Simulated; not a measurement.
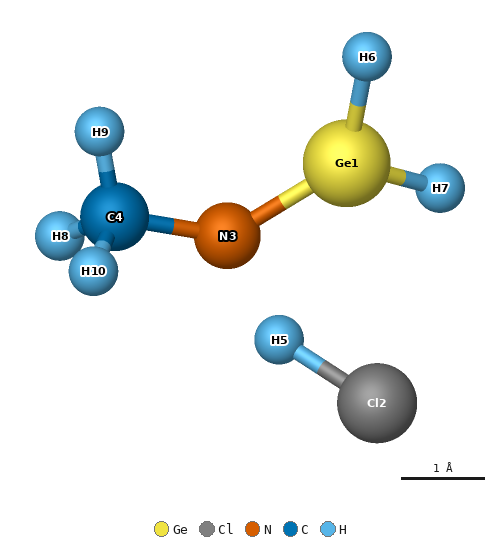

Fig. 1: The input geometry (ball-and-stick view, seen on its broad side; atoms are numbered from 1 in the order of the input). Sticks mark near contacts.

## Run report: CH6ClGeN, geometry relaxation

CH6ClGeN, computed with RKS PBE0-D4/def2-SVP.

The input holds or restrains some coordinates. Figures and captions count atoms from 1; the log counts them from 0 in places.

### Input
```yaml
crystal:
  periodic: [false, false, false]
  atoms:
    - {symbol: Ge, position_ang: [-0.255200, 1.462200, -0.049200]}
    - {symbol: Cl, position_ang: [2.442500, 0.807400, 0.935200]}
    - {symbol: N, position_ang: [0.163100, -0.174400, -0.315900]}
    - {symbol: C, position_ang: [-0.580100, -1.406400, -0.156700]}
    - {symbol: H, position_ang: [1.476000, -0.019900, 0.185800]}
    - {symbol: H, position_ang: [-1.567700, 2.074500, 0.488800]}
    - {symbol: H, position_ang: [0.609700, 2.487200, -0.718500]}
    - {symbol: H, position_ang: [-0.360200, -2.052700, -1.010000]}
    - {symbol: H, position_ang: [-1.660900, -1.251400, -0.111300]}
    - {symbol: H, position_ang: [-0.267300, -1.926500, 0.751800]}
basis:
  gaussian: {orbitals: def2-SVP}
hamiltonian: {xc: pbe0, dispersion: d4}
relax: {f_tol: 0.04, max_steps: 150, escape_saddle: false, constraints: [{distance: [1, 4]}, {distance: [0, 1]}, {distance: [2, 4]}]}
```

Run as:
```bash
dft run in.yaml --threads 8 --pin off --events-out ev --progress --plain --max-ram 19148MiB
```

### What the program printed
```
Functional definition: PBE0
  name "PBE0"
  cite "Adamo & Barone, J. Chem. Phys. 110, 6158 (1999) doi:10.1063/1.478522"
  cite "Perdew, Burke & Ernzerhof, Phys. Rev. Lett. 77, 3865 (1996) doi:10.1103/PhysRevLett.77.3865"
  parent pbe
  parameter a = 0.25
  parameter kappa = 0.804
  parameter beta = 0.06672455060314922
  exchange = (1 - a)*pbe_x(kappa = kappa, mu = beta*pi^2/3) + a*exact_x
  correlation = pbe_c(beta = beta)
1174 factors; integrals over basis functions are off by at most 3.5e-4 eV
mean field evaluation 1: about -71629.1815 eV, gradient 5.7e1 eV
mean field evaluation 2: about -71589.5169 eV, gradient 1.3e2 eV
mean field evaluation 4: about -71636.5335 eV, gradient 8.0e0 eV
mean field evaluation 8: about -71636.6872 eV, gradient 6.1e-1 eV
mean field evaluation 16: about -71636.6880 eV, gradient 8.9e-5 eV
mean field -71636.68804718 eV, -2632.5997286427 hartree, gradient 8.9e-5 eV, S^2 0.000000; 0 other end points of the search recorded, 0 dependent functions left out
the calculation of the forces begins
reference -71636.68807346 eV, -2632.5997296086 hartree; 34, 34 occupied and 74, 74 virtual orbitals, 1174 factors
relax step   1: F+E_penalty+E_count = -71636.87273030 eV  Δ(F+E_penalty+E_count) = +0.000e0 eV  max|allowed force component| = 8.413e-1 eV/Å  Δτ_max = 0.0000 Å  (28 SCF iters, accepted)
  distance Cl 1 - H 4 held at 1.476532 Å   reaction = -3.5426e-1 eV/Å
  distance Ge 0 - Cl 1 held at 2.945402 Å   reaction = -1.7407e-1 eV/Å
  distance N 2 - H 4 held at 1.413959 Å   reaction = +3.6711e-1 eV/Å
these checks for a lower state are left out or cut short: starts, cluster_reference, orbital_swaps, neighbouring_geometries, increment
1174 factors; integrals over basis functions are off by at most 3.6e-4 eV
mean field -71636.74341240 eV, -2632.6017632770 hartree, gradient 2.1e-5 eV, S^2 0.000000; 0 other end points of the search recorded, 0 dependent functions left out
the calculation of the forces begins
reference -71636.74343857 eV, -2632.6017642387 hartree; 34, 34 occupied and 74, 74 virtual orbitals, 1174 factors
relax step   2: F+E_penalty+E_count = -71636.92814725 eV  Δ(F+E_penalty+E_count) = -5.542e-2 eV  max|allowed force component| = 4.230e-1 eV/Å  Δτ_max = 0.1065 Å  (31 SCF iters, accepted)
  distance Cl 1 - H 4 held at 1.476532 Å   reaction = -3.2965e-1 eV/Å
  distance Ge 0 - Cl 1 held at 2.945402 Å   reaction = -1.6001e-1 eV/Å
  distance N 2 - H 4 held at 1.413959 Å   reaction = +4.4019e-1 eV/Å
these checks for a lower state are left out or cut short: starts, cluster_reference, orbital_swaps, neighbouring_geometries, increment
1174 factors; integrals over basis functions are off by at most 3.6e-4 eV
mean field -71636.75832863 eV, -2632.6023114383 hartree, gradient 2.2e-5 eV, S^2 0.000000; 0 other end points of the search recorded, 0 dependent functions left out
the calculation of the forces begins
reference -71636.75835468 eV, -2632.6023123958 hartree; 34, 34 occupied and 74, 74 virtual orbitals, 1174 factors
relax step   3: F+E_penalty+E_count = -71636.94346396 eV  Δ(F+E_penalty+E_count) = -1.532e-2 eV  max|allowed force component| = 1.133e-1 eV/Å  Δτ_max = 0.0996 Å  (31 SCF iters, accepted)
  distance Cl 1 - H 4 held at 1.476532 Å   reaction = -2.7777e-1 eV/Å
  distance Ge 0 - Cl 1 held at 2.945402 Å   reaction = -2.2323e-1 eV/Å
  distance N 2 - H 4 held at 1.413959 Å   reaction = +5.6340e-1 eV/Å
these checks for a lower state are left out or cut short: starts, cluster_reference, orbital_swaps, neighbouring_geometries, increment
1174 factors; integrals over basis functions are off by at most 3.5e-4 eV
mean field evaluation 32: about -71636.6346 eV, gradient 6.0e0 eV
mean field -71636.74994465 eV, -2632.6020033326 hartree, gradient 1.3e-5 eV, S^2 0.000000; 0 other end points of the search recorded, 0 dependent functions left out
the calculation of the forces begins
reference -71636.74997034 eV, -2632.6020042769 hartree; 34, 34 occupied and 74, 74 virtual orbitals, 1174 factors
relax step   4: F+E_penalty+E_count = -71636.93588998 eV  Δ(F+E_penalty+E_count) = +7.574e-3 eV  max|allowed force component| = 3.208e-1 eV/Å  Δτ_max = 0.1198 Å  (30 SCF iters, rejected (line search))
  distance Cl 1 - H 4 held at 1.476532 Å   reaction = -3.1492e-1 eV/Å
  distance Ge 0 - Cl 1 held at 2.945402 Å   reaction = -1.5426e-1 eV/Å
  distance N 2 - H 4 held at 1.413959 Å   reaction = +4.3002e-1 eV/Å
these checks for a lower state are left out or cut short: starts, cluster_reference, orbital_swaps, neighbouring_geometries, increment
1174 factors; integrals over basis functions are off by at most 3.6e-4 eV
mean field -71636.76638003 eV, -2632.6026073217 hartree, gradient 2.2e-5 eV, S^2 0.000000; 0 other end points of the search recorded, 0 dependent functions left out
the calculation of the forces begins
reference -71636.76640595 eV, -2632.6026082743 hartree; 34, 34 occupied and 74, 74 virtual orbitals, 1174 factors
relax step   5: F+E_penalty+E_count = -71636.95193095 eV  Δ(F+E_penalty+E_count) = -8.467e-3 eV  max|allowed force component| = 4.642e-2 eV/Å  Δτ_max = 0.0589 Å  (29 SCF iters, accepted)
  distance Cl 1 - H 4 held at 1.476532 Å   reaction = -2.8662e-1 eV/Å
  distance Ge 0 - Cl 1 held at 2.945402 Å   reaction = -1.8296e-1 eV/Å
  distance N 2 - H 4 held at 1.413959 Å   reaction = +5.4624e-1 eV/Å
these checks for a lower state are left out or cut short: starts, cluster_reference, orbital_swaps, neighbouring_geometries, increment
1174 factors; integrals over basis functions are off by at most 3.6e-4 eV
mean field -71636.76927415 eV, -2632.6027136787 hartree, gradient 2.4e-5 eV, S^2 0.000000; 0 other end points of the search recorded, 0 dependent functions left out
the calculation of the forces begins
reference -71636.76930000 eV, -2632.6027146287 hartree; 34, 34 occupied and 74, 74 virtual orbitals, 1174 factors
relax step   6: F+E_penalty+E_count = -71636.95486546 eV  Δ(F+E_penalty+E_count) = -2.935e-3 eV  max|allowed force component| = 4.958e-2 eV/Å  Δτ_max = 0.0729 Å  (29 SCF iters, accepted)
  distance Cl 1 - H 4 held at 1.476532 Å   reaction = -2.8540e-1 eV/Å
  distance Ge 0 - Cl 1 held at 2.945402 Å   reaction = -1.8674e-1 eV/Å
  distance N 2 - H 4 held at 1.413959 Å   reaction = +5.1477e-1 eV/Å
these checks for a lower state are left out or cut short: starts, cluster_reference, orbital_swaps, neighbouring_geometries, increment
1174 factors; integrals over basis functions are off by at most 3.6e-4 eV
mean field -71636.77021290 eV, -2632.6027481774 hartree, gradient 2.2e-5 eV, S^2 0.000000; 0 other end points of the search recorded, 0 dependent functions left out
the calculation of the forces begins
reference -71636.77023880 eV, -2632.6027491292 hartree; 34, 34 occupied and 74, 74 virtual orbitals, 1174 factors
relax step   7: F+E_penalty+E_count = -71636.95557013 eV  Δ(F+E_penalty+E_count) = -7.047e-4 eV  max|allowed force component| = 3.737e-2 eV/Å  Δτ_max = 0.0257 Å  (31 SCF iters, accepted)
  distance Cl 1 - H 4 held at 1.476532 Å   reaction = -2.6740e-1 eV/Å
  distance Ge 0 - Cl 1 held at 2.945402 Å   reaction = -1.8166e-1 eV/Å
  distance N 2 - H 4 held at 1.413959 Å   reaction = +5.3603e-1 eV/Å
1174 factors; integrals over basis functions are off by at most 3.6e-4 eV
mean field evaluation 64: about -71635.7391 eV, gradient 2.0e1 eV
```

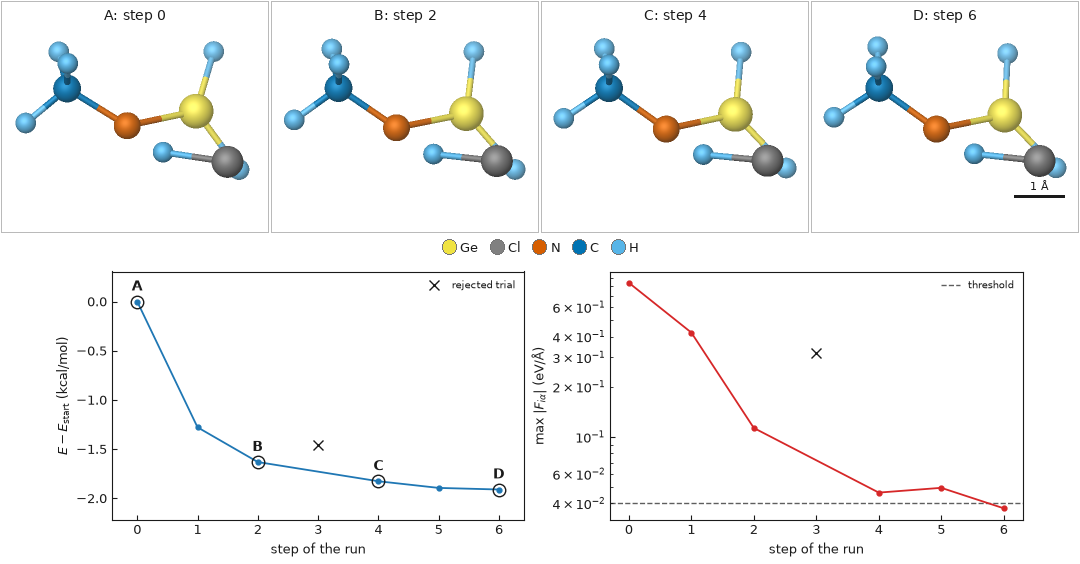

Fig. 2: Frames of the restrained relaxation (ball-and-stick view, seen at a tilt) above the curves, on which the letters mark them (the first geometry is step 0 here and step 1 in the log).

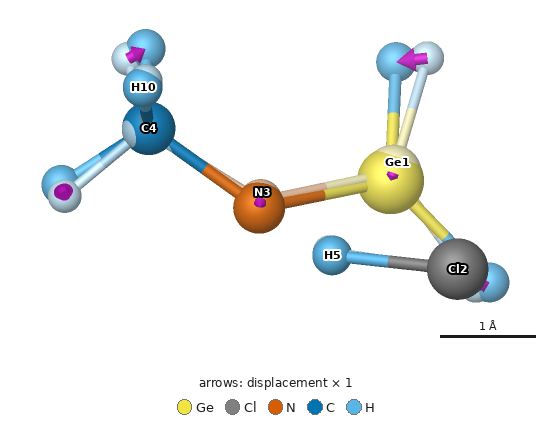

Fig. 3: Start (faint) and end (solid) with the displacements as pink arrows, at true length (ball-and-stick view, seen at a tilt). The two geometries are laid on each other by the best rigid fit. H6 moves most after the best rigid fit: 0.33 Å. By element the largest moves are H 0.33 Å, N 0.09 Å, Ge 0.08 Å, Cl 0.05 Å, C 0.05 Å. Distances before and after: Ge1–H7 1.499 → 1.519 Å, C4–H9 1.093 → 1.106 Å, C4–H10 1.093 → 1.104 Å, Ge1–N3 1.710 → 1.721 Å. Among the angles that change: N3–Ge1–H6 129.9° → 119.9°, N3–Ge1–H7 116.3° → 122.6°, Ge1–N3–C4 132.2° → 127.0°. The energy falls by 1.91 kcal/mol in 6 geometry steps. Largest force component: 0.84 eV/Å at the start, 0.037 eV/Å at the end. The line search rejected the trial step at point 3 (counted from 0) and went back. (Atoms are counted from 1 in the order of the input.)

```
mean field -71636.77021290 eV, -2632.6027481774 hartree, gradient 2.2e-5 eV, S^2 0.000000; 1 other end points of the search recorded, 0 dependent functions left out
the calculation of the forces begins
reference -71636.77023880 eV, -2632.6027491292 hartree; 34, 34 occupied and 74, 74 virtual orbitals, 1174 factors
Total energy: -71636.95559603 eV, -2632.6095608817 hartree
Atom 0 at    -0.206079     1.444047    -0.115828 Å, force    -0.162635     0.045445    -0.067138 eV/Å
Atom 1 at     2.459554     0.829509     0.976022 Å, force     0.333812     0.119411     0.208353 eV/Å
Atom 2 at     0.238731    -0.203165    -0.343484 Å, force     0.502884     0.067344     0.192358 eV/Å
Atom 3 at    -0.590918    -1.358589    -0.141308 Å, force    -0.037367    -0.008244     0.021898 eV/Å
Atom 4 at     1.533327    -0.011504     0.191835 Å, force    -0.649714    -0.224315    -0.349702 eV/Å
Atom 5 at    -1.642563     1.799657     0.323361 Å, force    -0.005115    -0.001821    -0.004264 eV/Å
Atom 6 at     0.640597     2.597111    -0.625572 Å, force     0.001870    -0.002255     0.006317 eV/Å
Atom 7 at    -0.564615    -2.013401    -1.030408 Å, force     0.008777     0.012508    -0.004021 eV/Å
Atom 8 at    -1.652782    -1.124397     0.059372 Å, force     0.003680    -0.004829    -0.004444 eV/Å
Atom 9 at    -0.215353    -1.959268     0.706010 Å, force     0.003809    -0.003244     0.000640 eV/Å
Dipole moment:    -0.870227     0.138356    -0.225292 e Å
```

### Trajectory as extended XYZ (Å, eV, eV/Å), 7 frames, from step=1 to step=7
```
10
Properties=species:S:1:pos:R:3:forces:R:3 step=1 energy=-71636.87273
Ge   -0.2552    1.4622   -0.0492   -0.1174   0.3069  -0.0088
Cl    2.4425    0.8074    0.9352    0.3638   0.1186   0.2719
N     0.1631   -0.1744   -0.3159    0.2678  -0.6901   0.1743
C    -0.5801   -1.4064   -0.1567    0.2587   0.8413  -0.0385
H     1.4760   -0.0199    0.1858   -0.6967  -0.0368  -0.4199
H    -1.5677    2.0745    0.4888   -0.1051  -0.2878   0.0345
H     0.6097    2.4872   -0.7185    0.2929   0.3549  -0.1101
H    -0.3602   -2.0527   -1.0100   -0.0032  -0.2900  -0.2160
H    -1.6609   -1.2514   -0.1113   -0.3577  -0.0643   0.0179
H    -0.2673   -1.9265    0.7518    0.0970  -0.2528   0.2948
10
Properties=species:S:1:pos:R:3:forces:R:3 step=2 energy=-71636.92815
Ge   -0.2343    1.4714   -0.0833   -0.1788   0.2063  -0.0083
Cl    2.4398    0.8011    0.9538    0.3145   0.1370   0.2049
N     0.1647   -0.1773   -0.3404    0.4212  -0.2267   0.1806
C    -0.5888   -1.3945   -0.1486    0.1875   0.4230  -0.1109
H     1.4738    0.0189    0.1567   -0.6306  -0.3134  -0.3344
H    -1.5920    1.9724    0.4706    0.0531  -0.1061  -0.0731
H     0.6680    2.5359   -0.6873   -0.0494   0.0349   0.0414
H    -0.3996   -2.0645   -1.0016   -0.0379  -0.1049  -0.0296
H    -1.6762   -1.2424   -0.0791   -0.1129   0.0068   0.0360
H    -0.2556   -1.9211    0.7591    0.0332  -0.0567   0.0932
10
Properties=species:S:1:pos:R:3:forces:R:3 step=3 energy=-71636.94346
Ge   -0.2196    1.4717   -0.0838   -0.2370   0.1300  -0.1023
Cl    2.4478    0.7811    0.9573    0.3378   0.1430   0.2144
N     0.1800   -0.1778   -0.3570    0.5658  -0.0316   0.2007
C    -0.5871   -1.3764   -0.1444    0.0059   0.1133  -0.0550
H     1.4882    0.0039    0.1477   -0.6632  -0.2948  -0.3487
H    -1.6251    1.9019    0.4086    0.0955  -0.0351  -0.0374
H     0.6666    2.5774   -0.6496   -0.0926  -0.0711   0.0782
H    -0.4417   -2.0635   -0.9989   -0.0333   0.0289   0.0617
H    -1.6744   -1.2084   -0.0378    0.0315   0.0040   0.0135
H    -0.2349   -1.9099    0.7578   -0.0105   0.0134  -0.0252
10
Properties=species:S:1:pos:R:3:forces:R:3 step=4 energy=-71636.93589 accepted=F
Ge   -0.2264    1.4377   -0.1065   -0.0623  -0.0027  -0.1273
Cl    2.4462    0.8150    0.9634    0.3574   0.0651   0.2731
N     0.2362   -0.1957   -0.3966    0.3656  -0.0432   0.1628
C    -0.5793   -1.3564   -0.1587   -0.0334   0.1036   0.3208
H     1.5199   -0.0155    0.1681   -0.6058  -0.1430  -0.4257
H    -1.6494    1.8264    0.3344   -0.0687  -0.0718   0.0296
H     0.6519    2.5733   -0.5674    0.0709   0.1856  -0.0804
H    -0.5606   -2.0748   -0.9901    0.1719   0.0296  -0.2367
H    -1.6383   -1.1197    0.0246   -0.1675  -0.0042   0.0456
H    -0.2004   -1.8904    0.7287   -0.0280  -0.1189   0.0382
10
Properties=species:S:1:pos:R:3:forces:R:3 step=5 energy=-71636.95193
Ge   -0.2167    1.4581   -0.1043   -0.1639   0.0393  -0.0484
Cl    2.4462    0.7927    0.9641    0.3593   0.1259   0.2234
N     0.2084   -0.1883   -0.3693    0.5248   0.0566   0.1867
C    -0.5867   -1.3634   -0.1449   -0.0464  -0.0116   0.0000
H     1.5105   -0.0112    0.1527   -0.6748  -0.2204  -0.3499
H    -1.6301    1.8503    0.3805    0.0129  -0.0214  -0.0216
H     0.6511    2.5937   -0.6209   -0.0223  -0.0119   0.0030
H    -0.4866   -2.0599   -0.9970   -0.0033   0.0318   0.0120
H    -1.6663   -1.1659   -0.0107    0.0241   0.0081   0.0087
H    -0.2300   -1.9062    0.7497   -0.0103   0.0035  -0.0138
10
Properties=species:S:1:pos:R:3:forces:R:3 step=6 energy=-71636.95487
Ge   -0.2093    1.4480   -0.1116   -0.1656   0.0418  -0.0827
Cl    2.4504    0.8103    0.9814    0.3501   0.1236   0.2146
N     0.2320   -0.1964   -0.3626    0.4604   0.0180   0.2267
C    -0.5890   -1.3567   -0.1408    0.0191   0.0141  -0.0261
H     1.5276   -0.0107    0.1724   -0.6591  -0.2281  -0.3412
H    -1.6429    1.8061    0.3341    0.0001   0.0043   0.0023
H     0.6449    2.5951   -0.6210   -0.0057   0.0125   0.0050
H    -0.5472   -2.0255   -1.0185   -0.0011  -0.0017  -0.0003
H    -1.6549   -1.1324    0.0469    0.0008   0.0146   0.0032
H    -0.2116   -1.9378    0.7196    0.0011   0.0010  -0.0015
10
Properties=species:S:1:pos:R:3:forces:R:3 step=7 energy=-71636.95557
Ge   -0.2061    1.4440   -0.1158   -0.1626   0.0454  -0.0671
Cl    2.4596    0.8295    0.9760    0.3338   0.1194   0.2084
N     0.2387   -0.2032   -0.3435    0.5029   0.0673   0.1924
C    -0.5909   -1.3586   -0.1413   -0.0374  -0.0082   0.0219
H     1.5333   -0.0115    0.1918   -0.6497  -0.2243  -0.3497
H    -1.6426    1.7997    0.3234   -0.0051  -0.0018  -0.0043
H     0.6406    2.5971   -0.6256    0.0019  -0.0023   0.0063
H    -0.5646   -2.0134   -1.0304    0.0088   0.0125  -0.0040
H    -1.6528   -1.1244    0.0594    0.0037  -0.0048  -0.0044
H    -0.2154   -1.9593    0.7060    0.0038  -0.0032   0.0006
```

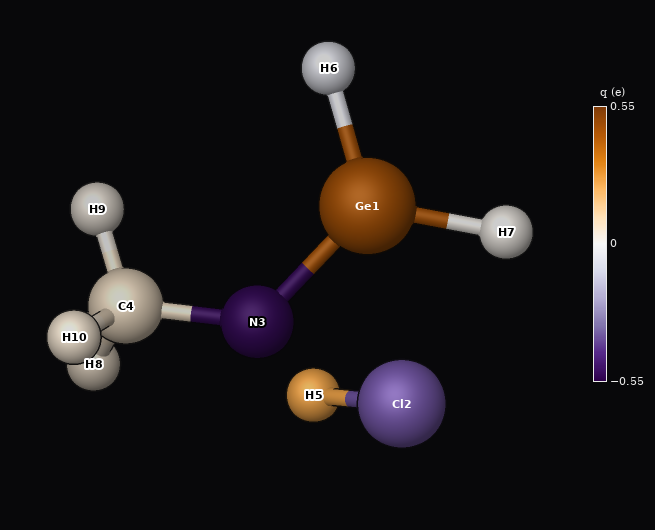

Fig. 4: Mulliken charges, as the colour of each atom (ball-and-stick view, seen at a tilt; atoms are numbered from 1 in the order of the input; Mulliken charges depend strongly on the basis). By element: Ge +0.45, Cl −0.38, N −0.52, C +0.07 and H −0.04 to +0.26 e.

### Results in brief

```json
{"quantity": "outcome", "value": "converged under the restraints of the input"}
{"quantity": "total energy", "value": "−71636.9556 eV"}
{"quantity": "mean-field energy", "value": "−71636.7702 eV"}
{"quantity": "dispersion energy", "value": "−0.1854 eV"}
{"quantity": "SCF solution under orbital rotations", "value": "stable"}
{"quantity": "largest force (length of the vector) at the end, held atoms and coordinates included", "value": "0.771 eV/Å"}
{"quantity": "dipole moment", "value": "4.37 D"}
{"quantity": "hardware", "value": "8 threads of Intel Xeon @ 2.50GHz, 54 GiB of memory available, shared host"}
{"quantity": "wall time", "value": "16 s (CPU time 84 s)"}
{"quantity": "peak memory", "value": "0.28 GiB"}
```
